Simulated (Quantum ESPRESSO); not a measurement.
# PbF2 (Fluorocronite): functionals and potentials for phonons

Aim: how far do the phonons of PbF2 (Fluorocronite) hang on the functional and the potentials?

Main program and level: Quantum ESPRESSO 7.5; DFT LDA, scalar-relativistic, plane waves, PseudoDojo norm-conserving pseudopotentials.

The database entry behind the starting cell differs from later determinations by our own check (0.1 to 0.3 % short, probably kX units), so it need not match the best structure at ambient conditions.

### 1. The starting structure

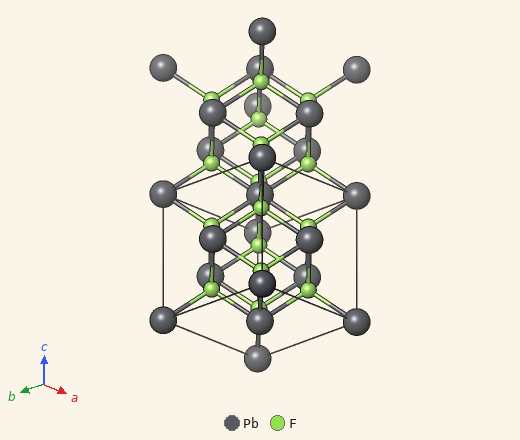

Start, viewed from a free direction; lead dark grey, fluorine green. 1×1×2 cells are drawn. This picture shows the conventional cell, with its axes. Some periodic images of atoms are drawn too.

### 2. A probe with smearing

A cheap run with smearing and empty bands tells whether the crystal has a gap, which decides between fixed occupations and smearing later on.

probe.in reads:

```
&control
   calculation = 'scf'
   prefix = 'x'
   outdir = './tmp'
   pseudo_dir = './pseudo'
   tprnfor = .true.
   tstress = .true.
   verbosity = 'high'
/
&system
   ibrav = 0
   nat = 3
   ntyp = 2
   ecutwfc = 84.0
   occupations = 'smearing'
   smearing = 'gaussian'
   degauss = 0.01
/
&electrons
   conv_thr = 1.0d-07
   mixing_beta = 0.7
   electron_maxstep = 100
/
ATOMIC_SPECIES
 Pb    207.2000  Pb.upf
 F      18.9984  F.upf
CELL_PARAMETERS angstrom
     0.000000000    2.963660000    2.963660000
     2.963660000    0.000000000    2.963660000
     2.963660000    2.963660000    0.000000000
ATOMIC_POSITIONS crystal
 Pb     0.000000000   0.000000000   0.000000000
 F      0.250000000   0.250000000   0.250000000
 F      0.750000000   0.750000000   0.750000000
K_POINTS automatic
 6 6 6 0 0 0
```

The run is started by

```
OMP_NUM_THREADS=1 mpirun -n 4 pw.x -nk 4 -in probe.in > probe.out
```

What it wrote:

```text
[banners, grids, parts of the stress and lines that vanish by symmetry left out]
Program PWSCF v.7.5
     Message from routine setup:
     using ibrav=0 with symmetry is DISCOURAGED, use correct ibrav instead
[...]
kinetic-energy cutoff     =      84.0000  Ry
     charge density cutoff     =     336.0000  Ry
     scf convergence threshold =      1.0E-07
[...]
Exchange-correlation= SLA  PW   NOGX NOGC
                           (   1   4   0   0   0   0   0)
[...]
48 Sym. Ops., with inversion, found
[...]
(     0          1          0      )
                  (     0          0          1      )
[...]
( -0.0000000  1.0000000  0.0000000 )
                  ( -0.0000000  0.0000000  1.0000000 )
[...]
(     1          0         -1      )
                  (     0          0         -1      )
[...]
(    -1          1          0      )
                  (     0          1         -1      )
[...]
( -1.0000000  0.0000000 -0.0000000 )
                  ( -0.0000000  1.0000000 -0.0000000 )
[...]
number of k points=    16  Gaussian smearing, width (Ry)=  0.0100
[...]
End of self-consistent calculation
[...]
the Fermi energy is     5.4910 ev
!    total energy              =    -238.99816736 Ry
[...]
convergence has been achieved in   8 iterations
[...]
atom    1 type  1   force =     0.00000000    0.00000000    0.00000000
     atom    2 type  2   force =    -0.00000000   -0.00000000   -0.00000000
     atom    3 type  2   force =     0.00000000    0.00000000    0.00000000
[...]
Total force =     0.000000     Total SCF correction =     0.000000
[...]
total   stress  (Ry/bohr**3)                   (kbar)     P=      -45.40
[...]
XML data file, charge density, pseudopotentials, collected wavefunctions

   JOB DONE.
```

Wall time 6.7 s (4 MPI ranks of Intel Xeon at 2.70GHz, shared host); 25 s of CPU time.

This step gave:

```
volume per atom   : 17.35 Å³
pressure          : -4.54 GPa
gap on the k-mesh : 4.286 eV
```

A gap of 4.3 eV opens on this mesh, so the crystal is taken as an insulator; the start stands at -4.5 GPa.

### 3. Relaxation

The relaxation runs at a cutoff a fifth above that of the response, since stress converges more slowly with the basis than frequencies do. Forces and stress are brought to rest with tight thresholds.

relax.in reads:

```
&control
   calculation = 'vc-relax'
   prefix = 'x'
   outdir = './tmp'
   pseudo_dir = './pseudo'
   tprnfor = .true.
   tstress = .true.
   forc_conv_thr = 2.0d-05
   etot_conv_thr = 1.0d-07
   nstep = 40
/
&system
   ibrav = 0
   nat = 3
   ntyp = 2
   ecutwfc = 101
   occupations = 'fixed'
   nbnd = 16
/
&electrons
   conv_thr = 1.0d-11
   mixing_beta = 0.7
   electron_maxstep = 100
/
&ions
/
&cell
   press_conv_thr = 0.2
/
ATOMIC_SPECIES
 Pb    207.2000  Pb.upf
 F      18.9984  F.upf
CELL_PARAMETERS angstrom
     0.000000000    2.963660000    2.963660000
     2.963660000    0.000000000    2.963660000
     2.963660000    2.963660000    0.000000000
ATOMIC_POSITIONS crystal
 Pb     0.000000000   0.000000000   0.000000000
 F      0.250000000   0.250000000   0.250000000
 F      0.750000000   0.750000000   0.750000000
K_POINTS automatic
 6 6 6 0 0 0
```

The run is started by

```
OMP_NUM_THREADS=1 mpirun -n 4 pw.x -nk 4 -in relax.in > relax.out
```

What it wrote:

```text
[banners, grids, parts of the stress and lines that vanish by symmetry left out]
[banner, memory and clock lines left out]
Program PWSCF v.7.5

[...]
kinetic-energy cutoff     =     101.0000  Ry
     charge density cutoff     =     404.0000  Ry
     scf convergence threshold =      1.0E-11
[...]
energy convergence thresh.=      1.0E-07
     force convergence thresh. =      2.0E-05
     press convergence thresh. =      2.0E-01
     Exchange-correlation= SLA  PW   NOGX NOGC
                           (   1   4   0   0   0   0   0)
[...]
48 Sym. Ops., with inversion, found
[...]
number of k points=    16
[...]
End of self-consistent calculation
[...]
highest occupied, lowest unoccupied level (ev):     4.7813    9.0676
!    total energy              =    -238.99821686 Ry
[...]
convergence has been achieved in  14 iterations
[...]
atom    1 type  1   force =     0.00000000    0.00000000   -0.00000000
     atom    2 type  2   force =    -0.00000000    0.00000000    0.00000000
     atom    3 type  2   force =     0.00000000   -0.00000000    0.00000000
     Total force =     0.000000     Total SCF correction =     0.000000
[...]
total   stress  (Ry/bohr**3)                   (kbar)     P=      -45.38
[...]
number of bfgs steps    =   0
[...]
CELL_PARAMETERS (angstrom)
[...]
ATOMIC_POSITIONS (crystal)
Pb               0.0000000000       -0.0000000000        0.0000000000
F                0.2500000000        0.2500000000        0.2500000000
F                0.7500000000        0.7500000000        0.7500000000
[...]
New effective cutoffs (rho, wfc):  410.01  102.57
[...]
End of self-consistent calculation
[...]
highest occupied, lowest unoccupied level (ev):     5.1468    9.4341
!    total energy              =    -239.00027210 Ry
[...]
convergence has been achieved in   7 iterations
[...]
atom    1 type  1   force =     0.00000000    0.00000000   -0.00000000
     atom    2 type  2   force =     0.00000000   -0.00000000   -0.00000000
     atom    3 type  2   force =    -0.00000000   -0.00000000    0.00000000
     Total force =     0.000000     Total SCF correction =     0.000000
[...]
total   stress  (Ry/bohr**3)                   (kbar)     P=      -29.21
[...]
number of bfgs steps    =   1
[...]
CELL_PARAMETERS (angstrom)
[...]
ATOMIC_POSITIONS (crystal)
Pb              -0.0000000000       -0.0000000000        0.0000000000
[...]
New effective cutoffs (rho, wfc):  419.74  105.01
[...]
End of self-consistent calculation
[...]
highest occupied, lowest unoccupied level (ev):     5.7238   10.0074
!    total energy              =    -239.00152457 Ry
[...]
convergence has been achieved in  10 iterations
[...]
atom    1 type  1   force =     0.00000000   -0.00000000   -0.00000000
     atom    2 type  2   force =     0.00000000    0.00000000    0.00000000
     atom    3 type  2   force =    -0.00000000   -0.00000000    0.00000000
     Total force =     0.000000     Total SCF correction =     0.000000
[...]
total   stress  (Ry/bohr**3)                   (kbar)     P=       -0.87
[...]
number of bfgs steps    =   2
[...]
CELL_PARAMETERS (angstrom)
[...]
ATOMIC_POSITIONS (crystal)
[...]
New effective cutoffs (rho, wfc):  420.04  105.08
[...]
End of self-consistent calculation
[...]
highest occupied, lowest unoccupied level (ev):     5.7416   10.0249
!    total energy              =    -239.00152553 Ry
[...]
convergence has been achieved in   7 iterations
[...]
atom    1 type  1   force =    -0.00000000    0.00000000    0.00000000
     atom    2 type  2   force =     0.00000000   -0.00000000    0.00000000
     atom    3 type  2   force =    -0.00000000    0.00000000   -0.00000000
     Total force =     0.000000     Total SCF correction =     0.000000
[...]
total   stress  (Ry/bohr**3)                   (kbar)     P=        0.06
[...]
number of bfgs steps    =   3
[...]
small trust_radius: resetting bfgs history
[...]
CELL_PARAMETERS (angstrom)
[...]
ATOMIC_POSITIONS (crystal)
[...]
New effective cutoffs (rho, wfc):  420.03  105.08
[...]
End of self-consistent calculation
[...]
highest occupied, lowest unoccupied level (ev):     5.7411   10.0244
!    total energy              =    -239.00152553 Ry
[...]
convergence has been achieved in   5 iterations
[...]
atom    1 type  1   force =    -0.00000000   -0.00000000    0.00000000
     atom    2 type  2   force =    -0.00000000    0.00000000   -0.00000000
     atom    3 type  2   force =     0.00000000   -0.00000000    0.00000000
     Total force =     0.000000     Total SCF correction =     0.000000
[...]
total   stress  (Ry/bohr**3)                   (kbar)     P=        0.03
[...]
bfgs converged in   5 scf cycles and   4 bfgs steps
[...]
End of BFGS Geometry Optimization
     Final enthalpy           =    -239.0015255339 Ry
     File ./tmp/x.bfgs deleted, as requested
[...]
CELL_PARAMETERS (angstrom)
[...]
ATOMIC_POSITIONS (crystal)
[...]
F                0.2500000000        0.2500000000        0.2500000000
F                0.7500000000        0.7500000000        0.7500000000
[...]
Final scf calculation at the relaxed structure.
[...]
kinetic-energy cutoff     =     101.0000  Ry
     charge density cutoff     =     404.0000  Ry
     scf convergence threshold =      1.0E-13
[...]
press convergence thresh. =      2.0E-01
     Exchange-correlation= SLA  PW   NOGX NOGC
                           (   1   4   0   0   0   0   0)
[...]
48 Sym. Ops., with inversion, found
[...]
number of k points=    16
[...]
End of self-consistent calculation
[...]
highest occupied, lowest unoccupied level (ev):     5.7411   10.0244
!    total energy              =    -239.00151640 Ry
[...]
convergence has been achieved in  15 iterations
[...]
atom    1 type  1   force =    -0.00000000    0.00000000   -0.00000000
     atom    2 type  2   force =     0.00000000   -0.00000000   -0.00000000
     atom    3 type  2   force =     0.00000000    0.00000000   -0.00000000
     Total force =     0.000000     Total SCF correction =     0.000000
[...]
total   stress  (Ry/bohr**3)                   (kbar)     P=       -0.00
[...]
XML data file, charge density, pseudopotentials, collected wavefunctions
```

The job ended after 43 s (4 MPI ranks).

Step by step:

```tsv
step	energy less that of the first step (eV)	largest force (eV/Å)	pressure (GPa)	volume (Å³)
1	0.0000	0.0000	-4.54	52.06
2	-0.0280	0.0000	-2.92	50.87
3	-0.0450	0.0000	-0.09	49.11
4	-0.0450	0.0000	0.01	49.06
5	-0.0450	0.0000	0.00	49.06
6	-0.0449	0.0000	0.00	49.06
```

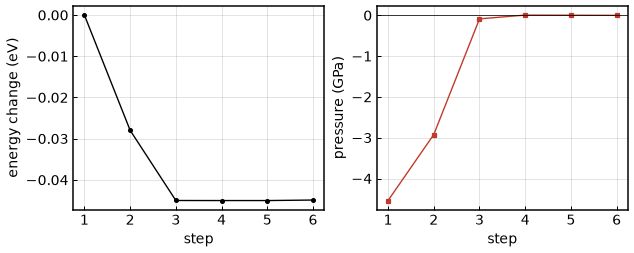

Energy and pressure along the relaxation.

```tsv
conventional cell, symmetrised	before	after	change
a (Å)	5.927	5.811	-2.0 %
b (Å)	5.927	5.811	-2.0 %
c (Å)	5.927	5.811	-2.0 %
volume (Å³/atom)	17.35	16.35	-5.8 %
```

Final coordinates:

```
CELL_PARAMETERS angstrom
0.00000 2.90553 2.90553
2.90553 0.00000 2.90553
2.90553 2.90553 0.00000
ATOMIC_POSITIONS crystal
Pb 0.00000 0.00000 0.00000
F 0.25000 0.25000 0.25000
F 0.75000 0.75000 0.75000
```

The last row of the table of steps is pw.x's closing run on a basis chosen anew for the final cell, so its energy can jump.

This step gave:

* volume per atom: 16.35 Å³
* pressure: 0 GPa
* gap on the k-mesh: 4.283 eV

The volume changes by -5.8 % from the cell with which this run began.

### 4. Ground state

Perturbation theory inherits every error of the wavefunctions, so the threshold is set near the limit of the arithmetic. With a gap, occupations are fixed, which also allows the response to an electric field.

scf.in reads:

```
&control
   calculation = 'scf'
   prefix = 'x'
   outdir = './tmp'
   pseudo_dir = './pseudo'
   tprnfor = .true.
   tstress = .true.
/
&system
   ibrav = 0
   nat = 3
   ntyp = 2
   ecutwfc = 84.0
   occupations = 'fixed'
   nbnd = 16
/
&electrons
   conv_thr = 1.0d-12
   mixing_beta = 0.7
   electron_maxstep = 100
/
ATOMIC_SPECIES
 Pb    207.2000  Pb.upf
 F      18.9984  F.upf
CELL_PARAMETERS angstrom
     0.000000000    2.905528757    2.905528757
     2.905528757    0.000000000    2.905528757
     2.905528757    2.905528757    0.000000000
ATOMIC_POSITIONS crystal
 Pb     0.000000000   0.000000000   0.000000000
 F      0.250000000   0.250000000   0.250000000
 F      0.750000000   0.750000000   0.750000000
K_POINTS automatic
 6 6 6 0 0 0
```

The run is started by

```
OMP_NUM_THREADS=1 mpirun -n 4 pw.x -nk 4 -in scf.in > scf.out
```

What it wrote:

```text
[banners, grids, parts of the stress and lines that vanish by symmetry left out]
[banner, memory and clock lines left out]
Program PWSCF v.7.5

[...]
kinetic-energy cutoff     =      84.0000  Ry
     charge density cutoff     =     336.0000  Ry
     scf convergence threshold =      1.0E-12
[...]
Exchange-correlation= SLA  PW   NOGX NOGC
                           (   1   4   0   0   0   0   0)
[...]
48 Sym. Ops., with inversion, found
[...]
number of k points=    16
[...]
End of self-consistent calculation
[...]
highest occupied, lowest unoccupied level (ev):     5.7411   10.0244
!    total energy              =    -239.00146677 Ry
[...]
convergence has been achieved in  14 iterations
[...]
atom    1 type  1   force =     0.00000000    0.00000000    0.00000000
     atom    2 type  2   force =     0.00000000    0.00000000   -0.00000000
     atom    3 type  2   force =     0.00000000   -0.00000000   -0.00000000
     Total force =     0.000000     Total SCF correction =     0.000000
[...]
total   stress  (Ry/bohr**3)                   (kbar)     P=       -0.06
[...]
XML data file, charge density, pseudopotentials, collected wavefunctions
```

The job ended after 7.3 s (4 MPI ranks).

Read from the output:

```yaml
pressure: -0.006000 GPa
```

The cell stands at -0.0060 GPa, close enough for phonons.

(Continued in part 2 of 4.)

[Host names and launcher messages were left out of these logs when they were recorded.]

[Logs are printed without paths, hosts, clocks, repeated set-up lines and the standing remarks that a program may print on its own settings, such as how far it seeks lower states.]

[Hosts, paths, dates, database ids (printed as entryN), source tags and the programs' standing remarks are cut or masked in the printed files.]
